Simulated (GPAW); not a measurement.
# SnS2 (Berndtite-2T): plasmons and their dispersion

Aim: the loss function of SnS2 (Berndtite-2T) against energy and momentum transfer, as electron energy-loss or inelastic X-ray scattering sees it. The cell comes from an older database entry, whose edges can differ from later determinations, mostly by under a per cent.

Main program and level: GPAW 26.7.0; DFT, PBE, plane-wave PAW (GPAW data sets), scalar-relativistic, RPA, finite momentum transfer.

The database entry behind the starting cell differs from later determinations by our own check (c about 0.5 % short), so it need not match the best structure at ambient conditions.

## 1. The starting structure

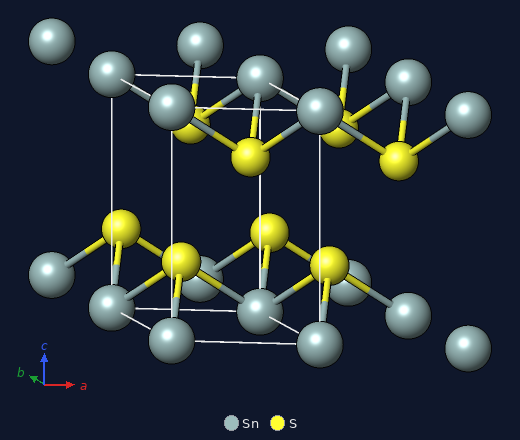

Start, viewed slightly off an axis; tin teal, sulfur yellow. 2×2×1 cells are drawn. Bonds to atoms that aren't drawn are left out. Some periodic images of atoms are drawn too.

Coordinates:

```cif
data_structure
_symmetry_space_group_name_H-M 'P-3m1'
_symmetry_Int_Tables_number 164
_cell_length_a 3.6390
_cell_length_b 3.6390
_cell_length_c 5.8680
_cell_angle_alpha 90.000
_cell_angle_beta 90.000
_cell_angle_gamma 120.000
_cell_volume 67.30
loop_
_atom_site_label
_atom_site_type_symbol
_atom_site_symmetry_multiplicity
_atom_site_Wyckoff_symbol
_atom_site_fract_x
_atom_site_fract_y
_atom_site_fract_z
_atom_site_occupancy
Sn1 Sn 1 a 0.00000 0.00000 0.00000 1
S1 S 2 d 0.66667 0.33333 0.75000 1
```

## 2. Bands for the response

The response needs many more empty bands than the density does.

This step: DFT, PBE, plane-wave PAW (GPAW data sets), scalar-relativistic, bands at fixed density (GPAW 26.7.0).

Contents of nscf.py:

```python
from ase.dft.bandgap import bandgap
from gpaw import GPAW, FermiDirac

calc = GPAW('gs.gpw').fixed_density(kpts={'size': (12, 12, 5), 'gamma': True}, nbands=69, convergence={'bands': 63},
                                    occupations=FermiDirac(0.001), txt='nscf.txt')
print('gap (eV)', bandgap(calc, output=None)[0])
print('direct gap (eV)', bandgap(calc, direct=True, output=None)[0])
print('top band over the Fermi level (eV)', min(calc.get_eigenvalues(kpt=k)[62] for k in range(len(calc.get_ibz_k_points()))) - calc.get_fermi_level())
calc.write('full.gpw', mode='all')
```

On the command line:

```bash
> OMP_NUM_THREADS=1 python nscf.py
```

Numbers of over 12 decimals in the logs are rounded to 6 here.

The log of the run:

```text
Diagonalizing LCAO Hamiltonian
Converting LCAO to pw mode
convergence criteria:
- Maximum integral of absolute [eigenst]ate change: 4e-08 eV^2 / valence electron
maximum number of iterations: 150

SCF iterations
|iter     |      energy | eigst |  dens |
|iter:   1||             | +3.83 |       |
|iter:   2||             | +2.60 |       |
|iter:   3||             | +1.43 |       |
[...]
|iter:  18||             | -6.95 |       |
|iter:  19||             | -7.23 |       |
|iter:  20||             | -7.46c|       |
SCF steps: 20
  __  _  _
 | _ |_)|_||  |
 |__||  | ||/\| - 26.7.0

Versions:
  Python: 3.12.14
  ASE:    3.29.0
  Numpy:  2.5.5
  Scipy:  1.18.1
  Libxc:  7.0.0

Input parameters:
  mode=PW(ecut=500.0),
  convergence={'bands': 63},
  gpts=array([20, 20, 32]),
  kpts=MonkhorstPack(size=(12, 12, 5), gamma=True),
  maxiter=150,
  nbands=69,
  occupations=Occupations(name='fermi-dirac', width=0.001, fixmagmom=False),
  parallel={},
  xc=XC(name='PBE')

--- standard output ---
gap (eV) 1.465566
direct gap (eV) 1.958815
top band over the Fermi level (eV) 38.698703
```

Run time: 3.8 min. Hardware: 1 thread of Arm Neoverse V2, shared host; peak memory 0.33 GiB.

Read-outs, printed or worked out from the files:

```
gap on the k-mesh      : 1.466 eV
direct gap on the mesh : 1.959 eV
```

## 3. Loss at finite momentum

The inverse dielectric function at finite momentum is what electrons and inelastic X-rays measure.

This step: DFT, PBE, plane-wave PAW (GPAW data sets), scalar-relativistic, RPA, finite momentum transfer (GPAW 26.7.0).

Contents of eels.py:

```python
import numpy as np
from gpaw.response.df import DielectricFunction

df = DielectricFunction('full.gpw', frequencies={'type': 'nonlinear', 'domega0': 0.03, 'omega2': 8},
                        ecut=50,
                        eta=0.15,
                        nbands=63,
                        txt='df.txt')
for i, q_c in enumerate([[0.0833333333, 0.0000000000, 0.0000000000], [0.1666666667, 0.0000000000, 0.0000000000], [0.2500000000, 0.0000000000, 0.0000000000], [0.3333333333, 0.0000000000, 0.0000000000], [0.4166666667, 0.0000000000, 0.0000000000]]):
    df.get_eels_spectrum(xc='RPA', q_c=np.array(q_c), filename=f'eels_{i}.csv')
```

On the command line:

```bash
> OMP_NUM_THREADS=1 python eels.py
```

The log of the run:

```text
Using integrator: PointIntegrator
NonLinearFrequencyDescriptor(from 0.000 to 63.696 eV, 495 points)
Nonperiodic BCs:  [False False False]
Using integrator: PointIntegrator
NonLinearFrequencyDescriptor(from 0.000 to 63.696 eV, 495 points)
Nonperiodic BCs:  [False False False]

Calculating chi0 body with:
    Ground state adapter containing:
    Number of spins: 1
    Number of kpoints: 720
    Number of irreducible kpoints: 81
    Number of completely occupied states: 13
    Number of partially occupied states: 13

    Linear response parametrization:
    q_c: [0.0833333333, 0.0, 0.0]
    Number of frequency points: 495
    Planewave cutoff: 50.0
    Number of bands: 63
    Number of planewaves: 51
    Broadening (eta): 0.15

Integrating chi0 body.

Symmetries of q_c:
    Direct symmetries (Uq -> q): 2
    Indirect symmetries (TUq -> q): 0
In total 2 allowed symmetries.

390 groups of equivalent kpoints. 45.833333% reduction.

Integral kind: spectral function
```

Wall time 3 min (1 thread); peak memory 0.31 GiB.

This step gave:

```
centre of weight of the strongest loss peak in the window : 18.55 eV
```

The loss function −Im 1/ε(q,E) has structure finer than the step of the table below, so its rows give means over 2.5 eV, whole bins alone (the curve runs from 0 to 36 eV). Peaks (eV: height): q = 0.17 Å⁻¹ 18.16: 2.35, 27.82: 0.837; q = 0.33 Å⁻¹ 17.94: 2.14, 27.82: 0.852; q = 0.50 Å⁻¹ 20.06: 1.86, 27.82: 0.872; q = 0.66 Å⁻¹ 20.82: 1.78; q = 0.83 Å⁻¹ 21.48: 1.64.

The momentum lies along (0.87, 0.50, 0.00). Table of loss function −Im 1/ε(q,E) by energy loss; means over each step:

```csv
energy loss (eV),q = 0.17 Å⁻¹,q = 0.33 Å⁻¹,q = 0.50 Å⁻¹,q = 0.66 Å⁻¹,q = 0.83 Å⁻¹
2.5,0.0211,0.0237,0.0269,0.0279,0.0265
5.0,0.0704,0.0612,0.0572,0.0580,0.0570
7.5,0.181,0.172,0.156,0.150,0.157
10.0,0.317,0.344,0.365,0.358,0.326
12.5,0.602,0.569,0.511,0.450,0.404
15.0,1.11,0.994,0.854,0.720,0.588
17.5,2.08,1.82,1.48,1.12,0.837
20.0,1.74,1.80,1.78,1.62,1.35
22.5,1.06,1.17,1.33,1.48,1.50
25.0,0.516,0.582,0.697,0.875,1.11
27.5,0.662,0.696,0.732,0.769,0.833
30.0,0.323,0.322,0.324,0.348,0.395
32.5,0.251,0.232,0.216,0.220,0.237
```

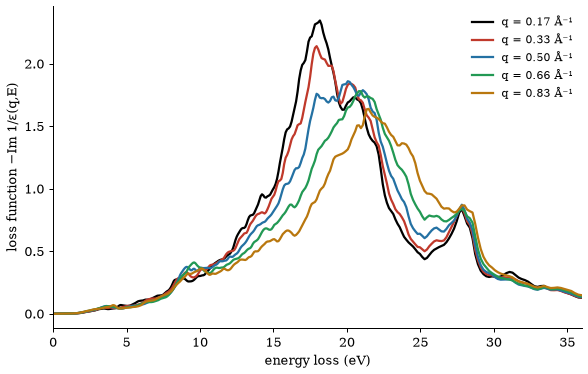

Loss function −Im 1/ε(q,E), plotted against energy loss.

## 4. Summary of results

| Quantity | Value |
| --- | --- |
| centre of weight of the strongest loss peak in the window (loss at finite momentum, q = 0.17 per Å) | 18.6 eV |

**Reading.** At q = 0.17 Å⁻¹ the loss function has distinct maxima near 18.1 eV, 20.5 eV and 27.8 eV. Loss at finite momentum: the centre of weight of the main loss peak, taken over the points above half height, moves from 18.6 eV at q = 0.17 Å⁻¹ to 21.9 eV at 0.83 Å⁻¹. Heights and fine structure depend on the k-mesh and the broadening typed. The window ends at 36 eV, and stronger loss can lie above it. Excitons are missing, and the PBE gap sets the onset of loss too low as a rule.

[Machine, clock and banner lines and Python warnings are left out of the logs.]

[Logs are printed without paths, hosts, clocks, repeated set-up lines and the standing remarks that a program may print on its own settings, such as how far it seeks lower states.]

[Hosts, paths, dates, database ids (printed as entryN), source tags and the programs' standing remarks are cut or masked in the printed files.]
